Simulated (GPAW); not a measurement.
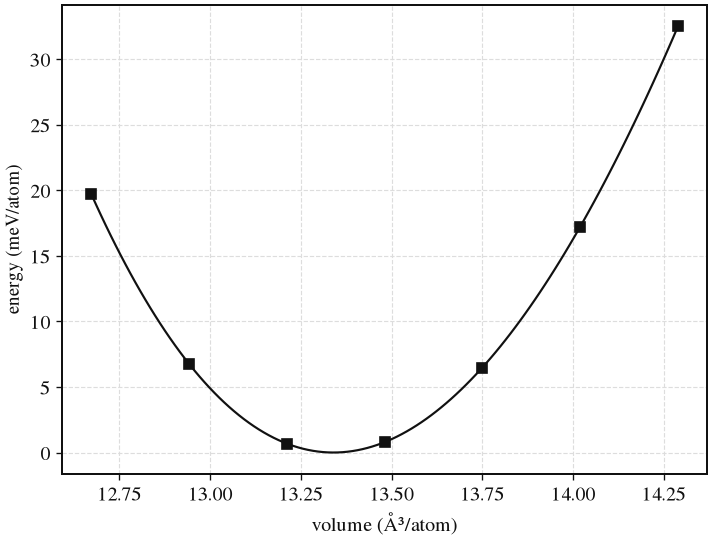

The plot gives the computed energy against volume for SrNbO₃, space group Pm-3m (No. 221).

Starting cell:
```
CELL_PARAMETERS angstrom
4.06969 0.00000 0.00000
0.00000 4.06969 0.00000
0.00000 0.00000 4.06969
ATOMIC_POSITIONS crystal
Nb 0.00000 0.00000 0.00000
Sr 0.50000 0.50000 0.50000
O 0.50000 0.00000 0.00000
O 0.00000 0.00000 0.50000
O 0.00000 0.50000 0.00000
```

Method: PAW DFT in plane waves, on a grid or in atomic orbitals, no spin polarisation; energies at scaled volumes of the given cell, shape and fractions fixed, counted from the fit's minimum, third-order Birch-Murnaghan fit (GPAW 26.7.0). Level: PBE.

k mesh 7×7×7; occupations Fermi–Dirac; smearing width 0.05 eV; potentials GPAW PAW data sets (gpaw data 1.2.1); wave cutoff 800 eV; program settings basis pw.

From this curve and the settings, what does the calculation give for the pressure at the same points?

The pressure falls from 9.81 GPa at volume 12.67 Å³/atom to −10.40 GPa at 14.29 Å³/atom, and changes sign near 13.33 Å³/atom.

```json
{"volume (Å³/atom)": "12.67", "pressure (GPa)": "9.81"}
{"volume (Å³/atom)": "12.94", "pressure (GPa)": "5.47"}
{"volume (Å³/atom)": "13.21", "pressure (GPa)": "1.58"}
{"volume (Å³/atom)": "13.48", "pressure (GPa)": "-1.92"}
{"volume (Å³/atom)": "13.75", "pressure (GPa)": "-5.05"}
{"volume (Å³/atom)": "14.02", "pressure (GPa)": "-7.86"}
{"volume (Å³/atom)": "14.29", "pressure (GPa)": "-10.40"}
```

Timing: the PBE equation of state behind this (5 atoms in its input) took 5.7 min on one thread of Intel Xeon Platinum 8375C (Ice Lake). The host was shared with other jobs, which can slow a run.
